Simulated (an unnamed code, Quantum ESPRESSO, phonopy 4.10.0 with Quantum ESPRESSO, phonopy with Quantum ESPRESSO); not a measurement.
# BaThO3 (Pm-3m): zone-centre modes from displaced atoms

Is this structure of BaThO3 (Pm-3m) stable at the zone centre?

Program: Quantum ESPRESSO 7.5. Level of theory: DFT LDA, scalar-relativistic, plane waves, norm-conserving (PseudoDojo; actinides from the unnamed code's generator) pseudopotentials (first level). Results are calculated unless marked as measured.

The database entry behind the starting cell is an old determination (1934), so it need not match the best structure at ambient conditions.

## Step 1: Set-up

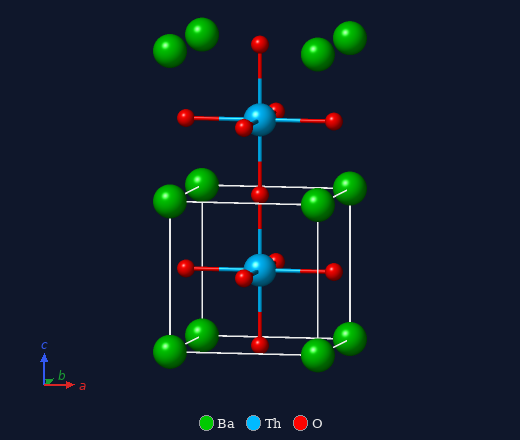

Start, viewed slightly off an axis; barium green, thorium blue, oxygen red. 1×1×2 cells are drawn. Some periodic images of atoms are drawn too.

## Step 2: A probe with smearing

A cheap run with smearing and empty bands tells whether the crystal has a gap, which sets the smearing width and the k meshes later on.

This step: DFT LDA, scalar-relativistic, plane waves, PAW (unnamed code).

The input, input.yaml:

```yaml
crystal:
  lattice:
    - [4.48, 0.0, 0.0]
    - [0.0, 4.48, 0.0]
    - [0.0, 0.0, 4.48]
  atoms:
    - { symbol: Ba, position: [0.0, 0.0, 0.0] }
    - { symbol: Th, position: [0.5, 0.5, 0.5] }
    - { symbol: O, position: [0.5, 0.5, 0.0] }
    - { symbol: O, position: [0.0, 0.5, 0.5] }
    - { symbol: O, position: [0.5, 0.0, 0.5] }
kpoints:
  mp_grid: { grid: [4, 4, 4] }
hamiltonian:
  xc: lda
scf:
  occupations: { method: gaussian, width: 0.1 }
output:
  forces: true
  stress: true
  eigenvalues: true
```

The run is started by

```bash
dft run input.yaml --threads 2 --pin off --max-ram 5120MiB --backend cpu --events-out ev --progress --plain --runs-dir out
```

Numbers of over 12 decimals in the logs are rounded to 6 here.

What it wrote:

```text
Engine: dft, x86_64-unknown-linux-gnu
Pseudopotentials: kind: paw
Pseudopotential: Ba, paw, valence charge 10, recommended cutoff 420 eV (normal), Ba.paw
Pseudopotential: Th, paw, valence charge 12, recommended cutoff 420 eV (normal), Th.paw
Pseudopotential: O, paw, valence charge 6, recommended cutoff 420 eV (normal), O.paw
Functional definition: SPW92
  exchange = slater_x
  correlation = pw_c
Crystal: 5 atoms, lattice volume = 89.915 Å³
Basis set: ecut = 420 eV, 1791 PW (Γ)
Bands: 25, of which v1, the nominal top of the filled ones, is band 20 counted from 1 (19 counted from 0)
Symmetry: 48 space group operations
Space group: Pm-3m (ITA 221), of the structure as read, at distance tolerance 4.5e-5 Å
k-points: 10 of 64
Non-local potential: Ba, projectors of the file, l = 0: 3, l = 1: 2, l = 2: 2, l = 3: 2
Non-local potential: Th, projectors of the file, l = 0: 3, l = 1: 2, l = 2: 2, l = 3: 3
[...]
--- Forces (eV/Å), atoms counted from 1 ---
  atom   1  Ba    -0.00000000    -0.00000000    -0.00000000
  atom   2  Th     0.00000000    -0.00000000     0.00000000
  atom   3  O      0.00000000     0.00000000     0.00000000
  atom   4  O      0.00000000     0.00000000     0.00000000
  atom   5  O      0.00000000    -0.00000000     0.00000000
  max |Σ_I F_I| component: 4.19e-29 eV/Å
--- Stress (GPa, compression-positive) ---
        2.512959       0.000000       0.000000
        0.000000       2.512959       0.000000
       -0.000000       0.000000       2.512959
  P = ⅓ Tr σ = 2.5130 GPa (25.130 kbar)
--- Band table (eV; the first three rows and the last of 10) ---
  k-point 0: bands = [... 16 lower, 7.8005, 9.9436, 9.9436, 9.9436, 12.8262, 12.8262, 12.9322, 13.3184, ... 1 higher]
  k-point 1: bands = [... 16 lower, 7.6461, 8.4881, 9.8224, 9.8224, 13.4887, 13.5265, 13.5952, 14.1479, ... 1 higher]
  k-point 2: bands = [... 16 lower, 7.4354, 7.4426, 9.7262, 9.7262, 14.1873, 14.2443, 14.2974, 14.5448, ... 1 higher]
  k-point 9: bands = [... 16 lower, 6.9419, 8.7715, 8.7715, 8.7715, 13.7074, 13.7074, 13.7074, 14.7292, ... 1 higher]
[key lines of the parts left out:]
SCF converged after 7 iterations
Free energy (F): -20326.685667 eV
Fermi energy:    11.385589 eV
```

It took 0.64 s on 2 threads of AMD EPYC 9R14 (Zen 4), shared host; peak memory 0.42 GiB.

Worked out from the results:

```
pressure          : 2.513 GPa
gap on the k-mesh : 2.883 eV
volume per atom   : 17.98 Å³
```

A gap of 2.9 eV opens on this mesh, so the crystal is taken as an insulator; the start stands at 2.5 GPa.

## Step 3: Displaced cells, Quantum ESPRESSO LDA

At the zone centre all cells move alike, so single atoms of the unit cell are moved, by 0.01 Å along the few directions that symmetry leaves unlike. Plane waves with NC (PseudoDojo; actinides from the unnamed code's generator) potentials: the basis doesn't move with the atoms and converges with the cutoff.

This step: DFT LDA, scalar-relativistic, plane waves, norm-conserving (PseudoDojo; actinides from the unnamed code's generator) pseudopotentials (Quantum ESPRESSO 7.5).

The input, forces.py:

```python
import os
import numpy as np
from ase.io import read, write
from ase.calculators.espresso import Espresso, EspressoProfile
from glob import glob

def calculator(label):
    return Espresso(profile=EspressoProfile(command='mpirun -n 2 pw.x -nk 2', pseudo_dir=os.path.abspath('pseudo')), directory=label,
                    pseudopotentials={'Ba': 'Ba.upf', 'Th': 'Th.upf', 'O': 'O.upf'}, kpts=(4, 4, 4),
                    input_data=dict(ecutwfc=122.0, ecutrho=488.0, occupations='smearing', smearing='gaussian', degauss=0.002, conv_thr=1e-10,
                                    mixing_beta=0.7, electron_maxstep=200, tprnfor=True, tstress=False))

forces = []
for name in sorted(glob('POSCAR-*')):
    atoms = read(name, format='vasp')
    atoms.calc = calculator(name.replace('POSCAR', 'disp'))
    forces.append(atoms.get_forces())
    print(name, 'energy', round(atoms.get_potential_energy(), 6), 'eV  largest force', round(float(abs(forces[-1]).max()), 5), 'eV/A', flush=True)
np.save('forces.npy', np.array(forces))
```

The input, POSCAR:

```
Ba Th O 
 1.0000000000000000
     4.4800000000000004    0.0000000000000000    0.0000000000000000
     0.0000000000000000    4.4800000000000004    0.0000000000000000
     0.0000000000000000    0.0000000000000000    4.4800000000000004
 Ba  Th  O  
   1   1   3
Direct
  0.0000000000000000  0.0000000000000000  0.0000000000000000
  0.5000000000000000  0.5000000000000000  0.5000000000000000
  0.5000000000000000  0.5000000000000000  0.0000000000000000
  0.0000000000000000  0.5000000000000000  0.5000000000000000
  0.5000000000000000  0.0000000000000000  0.5000000000000000
```

The input, displace.py:

```python
import phonopy
from phonopy.interface.calculator import read_crystal_structure, write_supercells_with_displacements

cell, info = read_crystal_structure('POSCAR', interface_mode='vasp')
ph = phonopy.Phonopy(cell, supercell_matrix=[1, 1, 1], primitive_matrix='P')
ph.generate_displacements(distance=0.01)
write_supercells_with_displacements('vasp', ph.supercell, ph.supercells_with_displacements)
ph.save('phonopy_disp.yaml')
print(len(ph.supercells_with_displacements), 'displaced supercells of', len(ph.supercell), 'atoms')
```

The run is started by

```bash
python displace.py
python forces.py
```

What it wrote:

```text
POSCAR-001 energy -13929.636321 eV  largest force 0.02906 eV/A
POSCAR-002 energy -13929.635527 eV  largest force 0.1651 eV/A
POSCAR-003 energy -13929.63598 eV  largest force 0.10987 eV/A
```

The largest force components lie between 0.029 and 0.17 eV/Å.

## Step 4: From forces to phonons, Quantum ESPRESSO LDA

Forces over shifts give the constants, symmetry fills in the rest, and the drift of the forces is removed so that the acoustic modes vanish at Γ.

The input, phonons.py:

```python
import numpy as np
import phonopy

ph = phonopy.load('phonopy_disp.yaml', produce_fc=False, is_nac=False)
f = np.load('forces.npy')
ph.forces = f - f.mean(axis=1, keepdims=True)
ph.produce_force_constants()
ph.symmetrize_force_constants()
ph.run_qpoints([[0, 0, 0]])
print('THz', np.round(ph.qpoints.frequencies[0], 3))
ph.set_irreps([0, 0, 0], degeneracy_tolerance=0.05)
ph.show_irreps()
```

The run is started by

```bash
python phonons.py
```

What it wrote:

```text
THz [-4.    -4.    -4.    -3.465 -3.465 -3.465 -0.     0.     0.     3.688
  3.688  3.688 15.829 15.829 15.829]

-------------------------------
  Irreducible representations
-------------------------------
q-point: [0. 0. 0.]
Point group: m-3m
Point group at q-point: m-3m

Original rotation matrices:

     1         2         3         4         5         6
 --------  --------  --------  --------  --------  --------
  1  0  0  -1  0  0   0 -1  0   0  1  0  -1  0  0   1  0  0
  0  1  0   0 -1  0   1  0  0  -1  0  0   0 -1  0   0  1  0
  0  0  1   0  0 -1   0  0  1   0  0 -1   0  0  1   0  0 -1

     7         8         9        10        11        12
 --------  --------  --------  --------  --------  --------
  0  1  0   0 -1  0   1  0  0  -1  0  0   0 -1  0   0  1  0
 -1  0  0   1  0  0   0 -1  0   0  1  0  -1  0  0   1  0  0
  0  0  1   0  0 -1   0  0 -1   0  0  1   0  0 -1   0  0  1

    13        14        15        16        17        18
 --------  --------  --------  --------  --------  --------
 -1  0  0   1  0  0   0  1  0   0 -1  0   0  0  1   0  0 -1
  0  1  0   0 -1  0   1  0  0  -1  0  0   1  0  0  -1  0  0
  0  0 -1   0  0  1   0  0 -1   0  0  1   0  1  0   0 -1  0

    19        20        21        22        23        24
 --------  --------  --------  --------  --------  --------
  0  0  1   0  0 -1   0  0  1   0  0 -1   0  0  1   0  0 -1
  0 -1  0   0  1  0  -1  0  0   1  0  0   0  1  0   0 -1  0
  1  0  0  -1  0  0   0 -1  0   0  1  0  -1  0  0   1  0  0

    25        26        27        28        29        30
 --------  --------  --------  --------  --------  --------
  0  0 -1   0  0  1   0  0 -1   0  0  1   0  0 -1   0  0  1
  1  0  0  -1  0  0   0 -1  0   0  1  0  -1  0  0   1  0  0
  0 -1  0   0  1  0  -1  0  0   1  0  0   0  1  0   0 -1  0

    31        32        33        34        35        36
 --------  --------  --------  --------  --------  --------
  0  0 -1   0  0  1   0  1  0   0 -1  0   1  0  0  -1  0  0
[...]
37        38        39        40        41        42
 --------  --------  --------  --------  --------  --------
[...]
43        44        45        46        47        48
 --------  --------  --------  --------  --------  --------
[...]
Transformation matrix:

 1.000  0.000  0.000
 0.000  1.000  0.000
 0.000  0.000  1.000

Rotation matrices after transformation matrix:

     E         i        C4        S4       C4^2       sgh
 --------  --------  --------  --------  --------  --------
[...]
C4        S4       C4^2       sgh       C2        sgd
 --------  --------  --------  --------  --------  --------
[...]
C4^2       sgh       C2        sgd       C3        S6
 --------  --------  --------  --------  --------  --------
[...]
C2        sgd       C3        S6        C4        S4
 --------  --------  --------  --------  --------  --------
[...]
C3        S6        C2        sgd       C3        S6
 --------  --------  --------  --------  --------  --------
[...]
C4        S4        C3        S6        C4        S4
 --------  --------  --------  --------  --------  --------
[...]
0  1  0   0 -1  0   0  0  1   0  0 -1   0  0  1   0  0 -1
  1  0  0  -1  0  0   1  0  0  -1  0  0   0 -1  0   0  1  0

    C3        S6        C2        sgd       C3        S6
 --------  --------  --------  --------  --------  --------
  0 -1  0   0  1  0  -1  0  0   1  0  0   0 -1  0   0  1  0
  0  0  1   0  0 -1   0  0  1   0  0 -1   0  0 -1   0  0  1
 -1  0  0   1  0  0   0  1  0   0 -1  0   1  0  0  -1  0  0

    C2        sgd       C3        S6        C4        S4
 --------  --------  --------  --------  --------  --------
 -1  0  0   1  0  0   0  1  0   0 -1  0   1  0  0  -1  0  0
  0  0 -1   0  0  1   0  0 -1   0  0  1   0  0 -1   0  0  1
  0 -1  0   0  1  0  -1  0  0   1  0  0   0  1  0   0 -1  0

Character table:

  1 (  -4.000): T1u
    ( 3,   0.0) ( 3, 180.0) ( 1,   0.0) ( 1, 180.0) ( 1, 180.0) ( 1,   0.0)
    ( 1,   0.0) ( 1, 180.0) ( 1, 180.0) ( 1,   0.0) ( 1, 180.0) ( 1,   0.0)
    ( 1, 180.0) ( 1,   0.0) ( 1, 180.0) ( 1,   0.0) ( 0,   0.0) ( 0,   0.0)
    ( 1, 180.0) ( 1,   0.0) ( 0,   0.0) ( 0,   0.0) ( 1,   0.0) ( 1, 180.0)
    ( 0,   0.0) ( 0,   0.0) ( 1, 180.0) ( 1,   0.0) ( 0,   0.0) ( 0,   0.0)
    ( 1,   0.0) ( 1, 180.0) ( 0,   0.0) ( 0,   0.0) ( 1,   0.0) ( 1, 180.0)
    ( 0,   0.0) ( 0,   0.0) ( 1, 180.0) ( 1,   0.0) ( 0,   0.0) ( 0,   0.0)
    ( 1, 180.0) ( 1,   0.0) ( 0,   0.0) ( 0,   0.0) ( 1,   0.0) ( 1, 180.0)

  4 (  -3.465): T2u
    ( 3,   0.0) ( 3, 180.0) ( 1, 180.0) ( 1,   0.0) ( 1, 180.0) ( 1,   0.0)
    ( 1, 180.0) ( 1,   0.0) ( 1, 180.0) ( 1,   0.0) ( 1,   0.0) ( 1, 180.0)
    ( 1, 180.0) ( 1,   0.0) ( 1,   0.0) ( 1, 180.0) ( 0,   0.0) ( 0,   0.0)
    ( 1,   0.0) ( 1, 180.0) ( 0,   0.0) ( 0,   0.0) ( 1, 180.0) ( 1,   0.0)
    ( 0,   0.0) ( 0,   0.0) ( 1,   0.0) ( 1, 180.0) ( 0,   0.0) ( 0,   0.0)
    ( 1, 180.0) ( 1,   0.0) ( 0,   0.0) ( 0,   0.0) ( 1, 180.0) ( 1,   0.0)
    ( 0,   0.0) ( 0,   0.0) ( 1,   0.0) ( 1, 180.0) ( 0,   0.0) ( 0,   0.0)
    ( 1,   0.0) ( 1, 180.0) ( 0,   0.0) ( 0,   0.0) ( 1, 180.0) ( 1,   0.0)

  7 (  -0.000): T1u
[...]
10 (   3.688): T1u
[...]
13 (  15.829): T1u
    ( 3,   0.0) ( 3, 180.0) ( 1,   0.0) ( 1, 180.0) ( 1, 180.0) ( 1,   0.0)
    ( 1,   0.0) ( 1, 180.0) ( 1, 180.0) ( 1,   0.0) ( 1, 180.0) ( 1,   0.0)
    ( 1, 180.0) ( 1,   0.0) ( 1, 180.0) ( 1,   0.0) ( 0,   0.0) ( 0,   0.0)
    ( 1, 180.0) ( 1,   0.0) ( 0,   0.0) ( 0,   0.0) ( 1,   0.0) ( 1, 180.0)
    ( 0,   0.0) ( 0,   0.0) ( 1, 180.0) ( 1,   0.0) ( 0,   0.0) ( 0,   0.0)
    ( 1,   0.0) ( 1, 180.0) ( 0,   0.0) ( 0,   0.0) ( 1,   0.0) ( 1, 180.0)
    ( 0,   0.0) ( 0,   0.0) ( 1, 180.0) ( 1,   0.0) ( 0,   0.0) ( 0,   0.0)
    ( 1, 180.0) ( 1,   0.0) ( 0,   0.0) ( 0,   0.0) ( 1,   0.0) ( 1, 180.0)
```

Worked out from the results:

| Item | Value |
| --- | --- |
| highest optical zone-centre mode (no LO-TO term) | 528.0 cm⁻¹ |
| lowest optical zone-centre mode | -133.4 cm⁻¹ |

No LO-TO term; unit eigenvectors of the mass-weighted matrix. Modes at Γ, with each element's share of the kinetic energy (negative means imaginary):

```csv
mode,frequency (cm⁻¹),symmetry,Ba %,Th %,O %
1,-133.4,T1u,27,0,72
2,-133.4,T1u,27,0,72
3,-133.4,T1u,27,0,72
4,-115.6,T2u,0,0,100
5,-115.6,T2u,0,0,100
6,-115.6,T2u,0,0,100
7,0.0,T1u,33,56,11
8,0.0,T1u,33,56,12
9,0.0,T1u,33,56,11
10,123.0,T1u,40,39,21
11,123.0,T1u,40,39,21
12,123.0,T1u,40,39,21
13,528.0,T1u,0,5,95
14,528.0,T1u,0,5,95
15,528.0,T1u,0,5,95
```

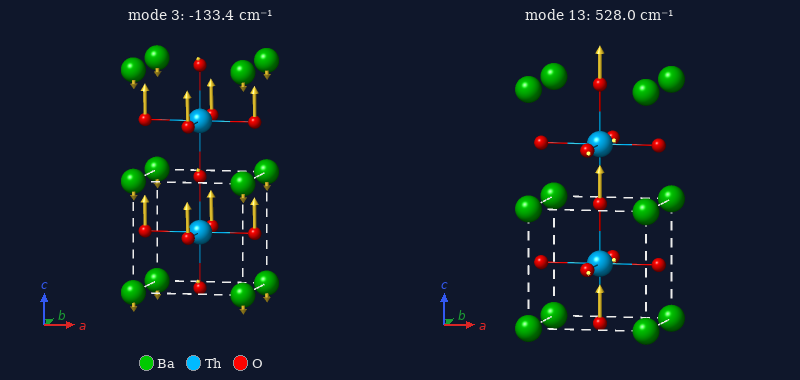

Displacement patterns of modes 3 and 13 at Γ; arrows are exaggerated. 1×1×2 cells are drawn. Some periodic images of atoms are drawn too.

The lowest optical mode at Γ is imaginary, 133i cm⁻¹.

## Step 5: Results

| Quantity | Value |
| --- | --- |
| highest optical zone-centre mode (no LO-TO term) (first level) | 528.0 cm⁻¹ |

With Quantum ESPRESSO LDA the optical modes of BaThO3 at the zone centre run from 133i to 528 cm⁻¹, so the structure is a saddle point at this level. Without the LO-TO term the highest polar mode is the transverse one. No LO-TO term was added to the displaced-cell results, so polar modes near Γ lack their splitting. These are harmonic frequencies in the cell as listed, which was not relaxed: anharmonic shifts and linewidths are left out, and soft modes can hang on that cell. Spin-orbit coupling is left out, which can matter for the heavy elements here.

[Host names and launcher messages were left out of these logs when they were recorded.]

[Logs are printed without paths, hosts, clocks, repeated set-up lines and the standing remarks that a program may print on its own settings, such as how far it seeks lower states.]

[Hosts, paths, dates, database ids (printed as entryN), source tags and the programs' standing remarks are cut or masked in the printed files.]
